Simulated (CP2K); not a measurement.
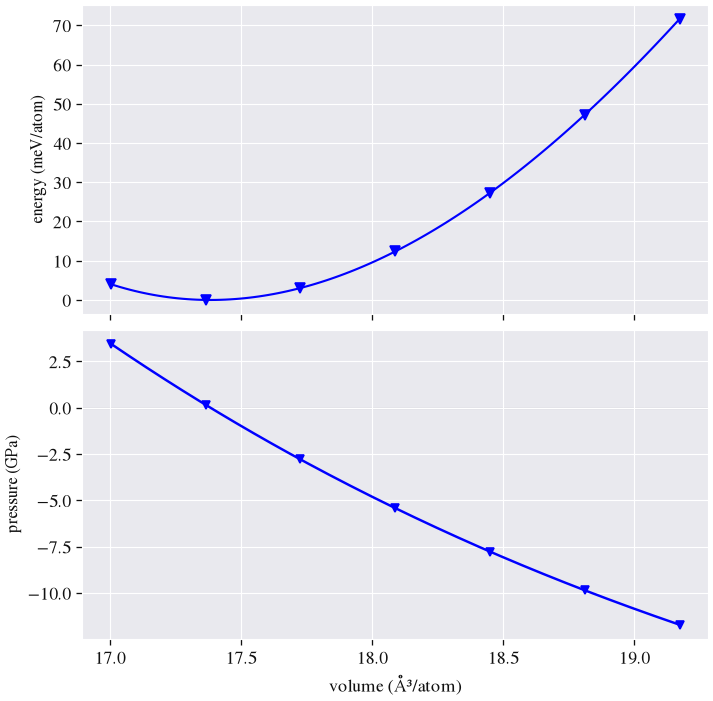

The picture above shows the energy and pressure against volume for ZrS, space group Fm-3m (No. 225).

Cell as given: a = 3.712 Å, b = 3.712 Å, c = 3.712 Å, α = 60.00°, β = 60.00°, γ = 60.00°; 2 atoms.

Calculation (CP2K 2026.2): DFT in Gaussian orbitals with a plane-wave density, no spin polarisation; energies at scaled volumes of the given cell, shape and fractions fixed, counted from the fit's minimum, third-order Birch-Murnaghan fit. Level: PBEsol.

- k mesh: 9×9×9
- occupations: Fermi–Dirac
- smearing width: 0.05 eV
- potentials: GTH PBE with UZH TZVP basis
- density cutoff: 6123 eV
- program settings: ngrids 4, basis sets Zr TZVP-MOLOPT-PBE-GTH-q12, basis sets S TZVP-MOLOPT-PBE-GTH-q6, cutoff ry 450 Ry, rel cutoff ry 60 Ry

Question: Give the fitted equation-of-state parameters.

Answer: A third-order Birch–Murnaghan fit gives V0 = 17.38 Å³/atom, B0 = 149 GPa and B′ = 4.5.

Question: How does the pressure vary with volume?

Answer: It falls from 3.46 GPa at volume 17.00 Å³/atom to −11.72 GPa at 19.17 Å³/atom, and changes sign near 17.38 Å³/atom.

Timing: the PBEsol equation of state behind this (2 atoms in its input) took 9.6 min of wall time on one thread of Arm Neoverse V1. The host was shared with other jobs, which can slow a run.
